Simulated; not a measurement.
## Run report: C3H9Al, geometry relaxation (part 1 of 3)

The run: geometry relaxation of C3H9Al. Method and program: RKS PBE0-D4/def2-TZVP.

The geometry is a transition state displaced along its imaginary mode. The reaction was set up to form C2–H4 and to break Al1–C2 and C3–H4 (atoms counted from 1 in the order of the input); sticks are drawn by distance alone. Figures and captions count atoms from 1; the log counts them from 0 in places.

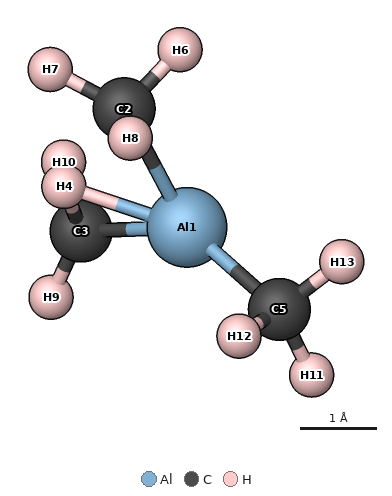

**Figure 1.** The starting structure (ball-and-stick view, seen at a tilt; atoms are numbered from 1 in the order of the input). Sticks mark near contacts. Bond lengths as drawn: Al–C 1.86 to 2.05 Å, Al–H 1.71 Å and C–H 1.09 to 1.33 Å.

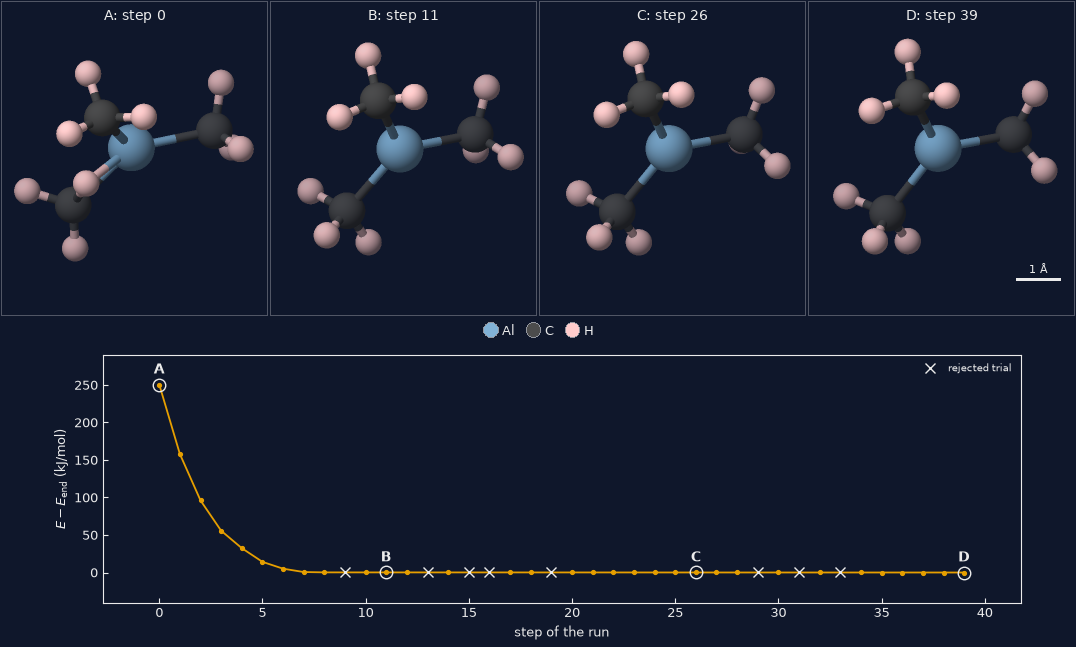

**Figure 2.** Frames of the relaxation (ball-and-stick view, seen at a tilt) above the curves, on which the letters mark them (the first geometry is step 0 here and step 1 in the log).

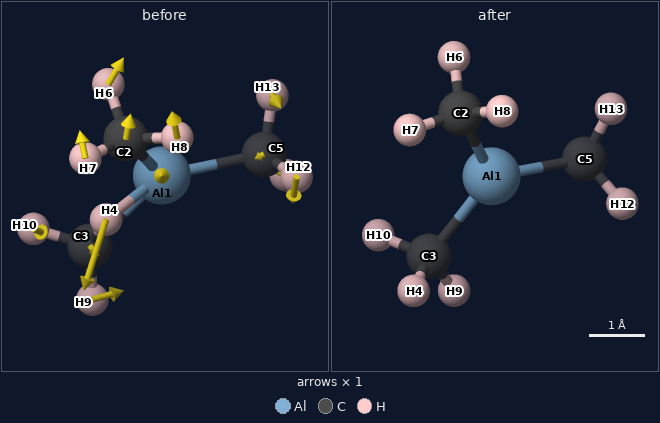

**Figure 3.** Before (left) and after (right) the relaxation, at one scale (ball-and-stick view, seen at a tilt). The yellow arrows give the displacements, at true length. The largest move after the best rigid fit is that of H4, 1.41 Å. By element the largest moves are H 1.41 Å, Al 0.56 Å, C 0.52 Å. Distances before and after: Al1–H4 1.712 → 2.568 Å, C3–H4 1.335 → 1.096 Å, Al1–C3 1.860 → 1.958 Å, Al1–C2 2.054 → 1.958 Å. Bonds break: Al1–H4 (1.71 → 2.57 Å). Among the angles that change: Al1–C3–H4 62.3° → 111.3°, H4–C3–H9 136.6° → 107.9°, C2–Al1–C3 93.0° → 120.0°. After 39 geometry steps the energy has fallen by 250.6 kJ/mol. The largest force component goes from 2.7 to 0.0042 eV/Å. The line search rejected the trial steps at points 9, 13, 15, 16, 19, 29, 31, 33 (counted from 0) and went back. (Atoms are counted from 1 in the order of the input.)

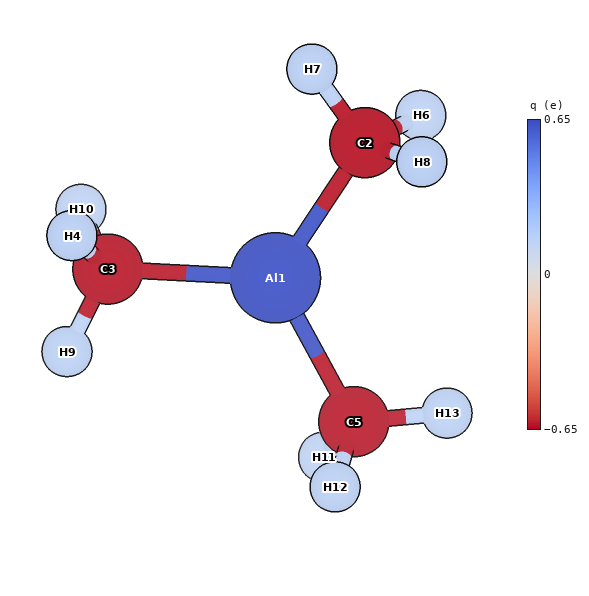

**Figure 4.** Mulliken charges, as the colour of each atom (ball-and-stick view, seen at a tilt; atoms are numbered from 1 in the order of the input). By element: Al +0.62, C −0.62 and H +0.14 e.

These pictures come from the run below.

**Input file**
```yaml
crystal:
  periodic: [false, false, false]
  atoms:
    - {symbol: Al, position_ang: [-0.497362, -0.024521, -0.251225]}
    - {symbol: C, position_ang: [0.684861, 0.175495, 1.416440]}
    - {symbol: C, position_ang: [-0.542867, -1.878725, -0.115401]}
    - {symbol: H, position_ang: [0.448348, -1.235053, 0.505049]}
    - {symbol: C, position_ang: [-0.350249, 1.484257, -1.485873]}
    - {symbol: H, position_ang: [0.007792, 0.699387, 2.087200]}
    - {symbol: H, position_ang: [1.228272, -0.538237, 2.062355]}
    - {symbol: H, position_ang: [1.444860, 0.848574, 1.026297]}
    - {symbol: H, position_ang: [-0.631935, -2.622593, -0.928122]}
    - {symbol: H, position_ang: [-0.902002, -2.318706, 0.816627]}
    - {symbol: H, position_ang: [-0.930332, 1.393268, -2.402958]}
    - {symbol: H, position_ang: [0.702517, 1.616742, -1.758250]}
    - {symbol: H, position_ang: [-0.661803, 2.400312, -0.971938]}
basis:
  gaussian: {orbitals: def2-TZVP}
hamiltonian: {xc: pbe0, dispersion: d4}
relax: {f_tol: 0.005, max_steps: 200}
```

Command:
```bash
dft run in.yaml --threads 4 --pin off --events-out ev --progress --plain --max-ram 9574MiB
```

**Output**
```
Functional definition: PBE0
  name "PBE0"
  cite "Adamo & Barone, J. Chem. Phys. 110, 6158 (1999) doi:10.1063/1.478522"
  cite "Perdew, Burke & Ernzerhof, Phys. Rev. Lett. 77, 3865 (1996) doi:10.1103/PhysRevLett.77.3865"
  parent pbe
  parameter a = 0.25
  parameter kappa = 0.804
  parameter beta = 0.06672455060314922
  exchange = (1 - a)*pbe_x(kappa = kappa, mu = beta*pi^2/3) + a*exact_x
  correlation = pbe_c(beta = beta)
1215 factors; their error is unknown
mean field evaluation 1: about -9831.4266 eV, gradient 8.2e1 eV
mean field evaluation 2: about -9823.2028 eV, gradient 9.1e1 eV
mean field evaluation 4: about -9846.8411 eV, gradient 6.6e0 eV
mean field evaluation 8: about -9846.9511 eV, gradient 1.3e-1 eV
mean field evaluation 16: about -9846.9514 eV, gradient 1.8e-4 eV
mean field -9846.95142969 eV, -361.8687905377 hartree, gradient 1.5e-5 eV, S^2 0.000000; 0 other end points of the search recorded, 0 dependent functions left out
the calculation of the forces begins
reference -9846.95146405 eV, -361.8687918005 hartree; 20, 20 occupied and 164, 164 virtual orbitals, 1215 factors
relax step   1: F+E_penalty+E_count = -9847.13340605 eV  Δ(F+E_penalty+E_count) = +0.000e0 eV  max|allowed force component| = 2.734e0 eV/Å  Δτ_max = 0.0000 Å  (28 SCF iters, accepted)
these checks for a lower state are left out or cut short: starts, cluster_reference, orbital_swaps, neighbouring_geometries, increment
1215 factors; their error is unknown
mean field -9847.91489481 eV, -361.9041972277 hartree, gradient 1.3e-5 eV, S^2 0.000000; 0 other end points of the search recorded, 0 dependent functions left out
[... from here on the field's lines of each further geometry are left out, up to the last ...]
relax step   2: F+E_penalty+E_count = -9848.09382880 eV  Δ(F+E_penalty+E_count) = -9.604e-1 eV  max|allowed force component| = 2.895e0 eV/Å  Δτ_max = 0.1917 Å  (34 SCF iters, accepted)
relax step   3: F+E_penalty+E_count = -9848.73505035 eV  Δ(F+E_penalty+E_count) = -6.412e-1 eV  max|allowed force component| = 1.448e0 eV/Å  Δτ_max = 0.1948 Å  (29 SCF iters, accepted)
relax step   4: F+E_penalty+E_count = -9849.15340701 eV  Δ(F+E_penalty+E_count) = -4.184e-1 eV  max|allowed force component| = 1.071e0 eV/Å  Δτ_max = 0.2000 Å  (29 SCF iters, accepted)
relax step   5: F+E_penalty+E_count = -9849.39398059 eV  Δ(F+E_penalty+E_count) = -2.406e-1 eV  max|allowed force component| = 6.093e-1 eV/Å  Δτ_max = 0.1944 Å  (28 SCF iters, accepted)
relax step   6: F+E_penalty+E_count = -9849.58299072 eV  Δ(F+E_penalty+E_count) = -1.890e-1 eV  max|allowed force component| = 3.455e-1 eV/Å  Δτ_max = 0.2000 Å  (27 SCF iters, accepted)
relax step   7: F+E_penalty+E_count = -9849.67742678 eV  Δ(F+E_penalty+E_count) = -9.444e-2 eV  max|allowed force component| = 1.608e-1 eV/Å  Δτ_max = 0.2000 Å  (28 SCF iters, accepted)
relax step   8: F+E_penalty+E_count = -9849.72369427 eV  Δ(F+E_penalty+E_count) = -4.627e-2 eV  max|allowed force component| = 5.477e-2 eV/Å  Δτ_max = 0.2000 Å  (27 SCF iters, accepted)
relax step   9: F+E_penalty+E_count = -9849.72835417 eV  Δ(F+E_penalty+E_count) = -4.660e-3 eV  max|allowed force component| = 1.842e-2 eV/Å  Δτ_max = 0.0753 Å  (28 SCF iters, accepted)
relax step  10: F+E_penalty+E_count = -9849.72539331 eV  Δ(F+E_penalty+E_count) = +2.961e-3 eV  max|allowed force component| = 1.974e-1 eV/Å  Δτ_max = 0.0319 Å  (29 SCF iters, rejected (line search))
relax step  11: F+E_penalty+E_count = -9849.72865478 eV  Δ(F+E_penalty+E_count) = -3.006e-4 eV  max|allowed force component| = 2.255e-3 eV/Å  Δτ_max = 0.0159 Å  (29 SCF iters, accepted)
relax step  12: F+E_penalty+E_count = -9849.72873461 eV  Δ(F+E_penalty+E_count) = -7.983e-5 eV  max|allowed force component| = 3.948e-3 eV/Å  Δτ_max = 0.0173 Å  (29 SCF iters, accepted)
relax step  13: F+E_penalty+E_count = -9849.72879339 eV  Δ(F+E_penalty+E_count) = -5.878e-5 eV  max|allowed force component| = 7.211e-3 eV/Å  Δτ_max = 0.0200 Å  (28 SCF iters, accepted)
relax step  14: F+E_penalty+E_count = -9849.72860755 eV  Δ(F+E_penalty+E_count) = +1.858e-4 eV  max|allowed force component| = 8.547e-2 eV/Å  Δτ_max = 0.0717 Å  (27 SCF iters, rejected (line search))
relax step  15: F+E_penalty+E_count = -9849.72892447 eV  Δ(F+E_penalty+E_count) = -1.311e-4 eV  max|allowed force component| = 8.584e-3 eV/Å  Δτ_max = 0.0332 Å  (28 SCF iters, accepted)
relax step  16: F+E_penalty+E_count = -9849.72784875 eV  Δ(F+E_penalty+E_count) = +1.076e-3 eV  max|allowed force component| = 1.522e-1 eV/Å  Δτ_max = 0.0992 Å  (27 SCF iters, rejected (line search))
relax step  17: F+E_penalty+E_count = -9849.72877672 eV  Δ(F+E_penalty+E_count) = +1.477e-4 eV  max|allowed force component| = 7.295e-2 eV/Å  Δτ_max = 0.0131 Å  (29 SCF iters, rejected (line search))
relax step  18: F+E_penalty+E_count = -9849.72896991 eV  Δ(F+E_penalty+E_count) = -4.544e-5 eV  max|allowed force component| = 4.712e-3 eV/Å  Δτ_max = 0.0064 Å  (30 SCF iters, accepted)
relax step  19: F+E_penalty+E_count = -9849.72908243 eV  Δ(F+E_penalty+E_count) = -1.125e-4 eV  max|allowed force component| = 1.878e-2 eV/Å  Δτ_max = 0.0381 Å  (28 SCF iters, accepted)
relax step  20: F+E_penalty+E_count = -9849.72893908 eV  Δ(F+E_penalty+E_count) = +1.433e-4 eV  max|allowed force component| = 7.680e-2 eV/Å  Δτ_max = 0.0553 Å  (28 SCF iters, rejected (line search))
relax step  21: F+E_penalty+E_count = -9849.72917337 eV  Δ(F+E_penalty+E_count) = -9.094e-5 eV  max|allowed force component| = 1.251e-2 eV/Å  Δτ_max = 0.0197 Å  (28 SCF iters, accepted)
relax step  22: F+E_penalty+E_count = -9849.72926916 eV  Δ(F+E_penalty+E_count) = -9.580e-5 eV  max|allowed force component| = 2.561e-2 eV/Å  Δτ_max = 0.0367 Å  (28 SCF iters, accepted)
relax step  23: F+E_penalty+E_count = -9849.72932369 eV  Δ(F+E_penalty+E_count) = -5.453e-5 eV  max|allowed force component| = 3.665e-2 eV/Å  Δτ_max = 0.0288 Å  (28 SCF iters, accepted)
relax step  24: F+E_penalty+E_count = -9849.72937650 eV  Δ(F+E_penalty+E_count) = -5.281e-5 eV  max|allowed force component| = 3.318e-2 eV/Å  Δτ_max = 0.0149 Å  (29 SCF iters, accepted)
relax step  25: F+E_penalty+E_count = -9849.72948842 eV  Δ(F+E_penalty+E_count) = -1.119e-4 eV  max|allowed force component| = 3.023e-2 eV/Å  Δτ_max = 0.0300 Å  (28 SCF iters, accepted)
relax step  26: F+E_penalty+E_count = -9849.72954357 eV  Δ(F+E_penalty+E_count) = -5.515e-5 eV  max|allowed force component| = 4.202e-2 eV/Å  Δτ_max = 0.0388 Å  (28 SCF iters, accepted)
relax step  27: F+E_penalty+E_count = -9849.72959443 eV  Δ(F+E_penalty+E_count) = -5.086e-5 eV  max|allowed force component| = 3.290e-2 eV/Å  Δτ_max = 0.0024 Å  (21 SCF iters, accepted)
relax step  28: F+E_penalty+E_count = -9849.72971113 eV  Δ(F+E_penalty+E_count) = -1.167e-4 eV  max|allowed force component| = 8.524e-3 eV/Å  Δτ_max = 0.0212 Å  (28 SCF iters, accepted)
relax step  29: F+E_penalty+E_count = -9849.72978103 eV  Δ(F+E_penalty+E_count) = -6.990e-5 eV  max|allowed force component| = 1.422e-2 eV/Å  Δτ_max = 0.0314 Å  (28 SCF iters, accepted)
relax step  30: F+E_penalty+E_count = -9849.72974312 eV  Δ(F+E_penalty+E_count) = +3.791e-5 eV  max|allowed force component| = 4.927e-2 eV/Å  Δτ_max = 0.0487 Å  (28 SCF iters, rejected (line search))
relax step  31: F+E_penalty+E_count = -9849.72986658 eV  Δ(F+E_penalty+E_count) = -8.555e-5 eV  max|allowed force component| = 9.442e-3 eV/Å  Δτ_max = 0.0241 Å  (28 SCF iters, accepted)
relax step  32: F+E_penalty+E_count = -9849.72976551 eV  Δ(F+E_penalty+E_count) = +1.011e-4 eV  max|allowed force component| = 6.028e-2 eV/Å  Δτ_max = 0.0621 Å  (27 SCF iters, rejected (line search))
relax step  33: F+E_penalty+E_count = -9849.72995248 eV  Δ(F+E_penalty+E_count) = -8.590e-5 eV  max|allowed force component| = 5.859e-3 eV/Å  Δτ_max = 0.0246 Å  (28 SCF iters, accepted)
relax step  34: F+E_penalty+E_count = -9849.72988986 eV  Δ(F+E_penalty+E_count) = +6.263e-5 eV  max|allowed force component| = 3.833e-2 eV/Å  Δτ_max = 0.0475 Å  (27 SCF iters, rejected (line search))
relax step  35: F+E_penalty+E_count = -9849.73001586 eV  Δ(F+E_penalty+E_count) = -6.337e-5 eV  max|allowed force component| = 8.641e-3 eV/Å  Δτ_max = 0.0232 Å  (28 SCF iters, accepted)
relax step  36: F+E_penalty+E_count = -9849.73005734 eV  Δ(F+E_penalty+E_count) = -4.148e-5 eV  max|allowed force component| = 1.771e-2 eV/Å  Δτ_max = 0.0244 Å  (28 SCF iters, accepted)
relax step  37: F+E_penalty+E_count = -9849.73007300 eV  Δ(F+E_penalty+E_count) = -1.566e-5 eV  max|allowed force component| = 3.369e-2 eV/Å  Δτ_max = 0.0260 Å  (28 SCF iters, accepted)
relax step  38: F+E_penalty+E_count = -9849.73012235 eV  Δ(F+E_penalty+E_count) = -4.935e-5 eV  max|allowed force component| = 1.493e-2 eV/Å  Δτ_max = 0.0055 Å  (29 SCF iters, accepted)
relax step  39: F+E_penalty+E_count = -9849.73015184 eV  Δ(F+E_penalty+E_count) = -2.949e-5 eV  max|allowed force component| = 5.921e-3 eV/Å  Δτ_max = 0.0063 Å  (29 SCF iters, accepted)
the calculation of the forces begins
reference -9849.55855245 eV, -361.9646005319 hartree; 20, 20 occupied and 164, 164 virtual orbitals, 1215 factors
relax step  40: F+E_penalty+E_count = -9849.73019438 eV  Δ(F+E_penalty+E_count) = -4.254e-5 eV  max|allowed force component| = 4.176e-3 eV/Å  Δτ_max = 0.0186 Å  (28 SCF iters, accepted)
1215 factors; their error is unknown
mean field -9849.55851729 eV, -361.9645992400 hartree, gradient 2.0e-5 eV, S^2 0.000000; 1 other end points of the search recorded, 0 dependent functions left out
the calculation of the forces begins
reference -9849.55855245 eV, -361.9646005319 hartree; 20, 20 occupied and 164, 164 virtual orbitals, 1215 factors
Total energy: -9849.73022953 eV, -361.9709095485 hartree
Atom 0 at     0.001396    -0.001311    -0.000662 Å, force    -0.001751     0.000674    -0.000697 eV/Å
Atom 1 at     0.744977     0.599970     1.708215 Å, force     0.002067     0.000665     0.002220 eV/Å
Atom 2 at    -0.378199    -1.900325    -0.290953 Å, force    -0.001679    -0.004177     0.001206 eV/Å
Atom 3 at     0.497927    -2.519433    -0.068805 Å, force    -0.002671     0.001546    -0.000977 eV/Å
Atom 4 at    -0.365730     1.299083    -1.417975 Å, force     0.002519    -0.000954    -0.002160 eV/Å
Atom 5 at     0.049666     1.278996     2.215489 Å, force     0.001275    -0.001165    -0.001121 eV/Å
Atom 6 at     0.968286    -0.218099     2.397689 Å, force    -0.000331     0.001971    -0.001095 eV/Å
Atom 7 at     1.667551     1.171806     1.557550 Å, force    -0.003065    -0.002258     0.000320 eV/Å
Atom 8 at    -0.700602    -2.128662    -1.310035 Å, force     0.001429     0.001166     0.002955 eV/Å
Atom 9 at    -1.168694    -2.242265     0.387828 Å, force     0.003877     0.001045    -0.002455 eV/Å
Atom 10 at    -1.378363     1.179804    -1.817893 Å, force    -0.001093    -0.000457     0.000395 eV/Å
Atom 11 at     0.313337     1.143691    -2.264928 Å, force    -0.000832    -0.000374     0.000517 eV/Å
Atom 12 at    -0.251451     2.336945    -1.095319 Å, force     0.000257     0.002319     0.000894 eV/Å
Dipole moment:     0.000274    -0.000102     0.000066 e Å
```

**Trajectory as extended XYZ (Å, eV, eV/Å), 40 frames, from step=1 to step=40**
```
13
Properties=species:S:1:pos:R:3:forces:R:3 step=1 energy=-9847.13341
Al   -0.4974   -0.0245   -0.2512    0.2227   0.5765   0.3223
C     0.6849    0.1755    1.4164   -0.1268   0.6399   0.2649
C    -0.5429   -1.8787   -0.1154    0.3978   0.1685   0.5493
H     0.4483   -1.2351    0.5050   -0.6091  -2.7336  -1.5582
C    -0.3502    1.4843   -1.4859   -0.0997  -0.0516   0.1205
H     0.0078    0.6994    2.0872    0.1502   0.5466   0.3607
H     1.2283   -0.5382    2.0624   -0.4067  -0.0702  -0.5201
H     1.4449    0.8486    1.0263    0.1671   0.4830   0.2179
H    -0.6319   -2.6226   -0.9281    0.6519   0.3971   0.3465
H    -0.9020   -2.3187    0.8166   -0.2800   0.0762   0.0078
H    -0.9303    1.3933   -2.4030   -0.0569  -0.0125  -0.0617
H     0.7025    1.6167   -1.7583   -0.0194  -0.0205   0.0060
H    -0.6618    2.4003   -0.9719    0.0090   0.0007  -0.0562
13
Properties=species:S:1:pos:R:3:forces:R:3 step=2 energy=-9848.09383
Al   -0.4663   -0.0286   -0.2221    0.5330   1.1062   0.5257
C     0.6824    0.2698    1.4283   -0.3000   0.7223   0.3751
C    -0.5599   -1.8961   -0.1267    1.2002   0.1809   1.0011
H     0.4585   -1.4084    0.4388   -1.4061  -2.8947  -1.5862
C    -0.3672    1.4700   -1.4724   -0.2808  -0.1052  -0.1019
H     0.1039    0.8412    2.1732    0.2717   0.0391  -0.0107
H     1.1470   -0.5745    1.9804   -0.3818   0.3238  -0.3724
H     1.5074    0.9183    1.1046   -0.0216   0.0669   0.1209
H    -0.4851   -2.6364   -0.9429    0.2628   0.4490   0.4870
H    -1.0677   -2.3150    0.7597    0.1196   0.1344  -0.3870
H    -0.9753    1.3695   -2.3728    0.0035   0.0383  -0.0477
H     0.6778    1.5912   -1.7794   -0.0099  -0.0298   0.0081
H    -0.6554    2.3990   -0.9685    0.0092  -0.0312  -0.0120
13
Properties=species:S:1:pos:R:3:forces:R:3 step=3 energy=-9848.73505
Al   -0.4396   -0.0099   -0.1962    0.5061   0.9761   0.5007
C     0.6747    0.3122    1.4443   -0.0774   0.1543  -0.3142
C    -0.5275   -1.8921   -0.1034   -0.8921  -0.3813  -0.5440
H     0.4002   -1.5743    0.3549    1.1871  -1.4482   0.0194
C    -0.3751    1.4687   -1.4717   -0.1731  -0.1355  -0.1158
H     0.1357    0.8727    2.1905   -0.1813   0.4121   0.5073
H     1.1133   -0.5605    1.9534   -0.2696   0.1351  -0.2174
H     1.5110    0.9396    1.1309    0.1578   0.1959   0.0383
H    -0.4505   -2.6106   -0.9193    0.0850   0.1441   0.1065
H    -1.0752   -2.2993    0.7415   -0.2300  -0.0764   0.0422
H    -0.9832    1.3669   -2.3707   -0.0181   0.0173  -0.0586
H     0.6723    1.5873   -1.7826   -0.0847  -0.0335   0.0265
H    -0.6560    2.3995   -0.9715   -0.0097   0.0401   0.0091
```

Time and hardware: a run of the PBE0-D4/def2-TZVP calculation behind this (13 atoms in its input) took 81 s of wall time on 4 threads of Arm Neoverse V2. The host was shared with other jobs. The program was a development build.
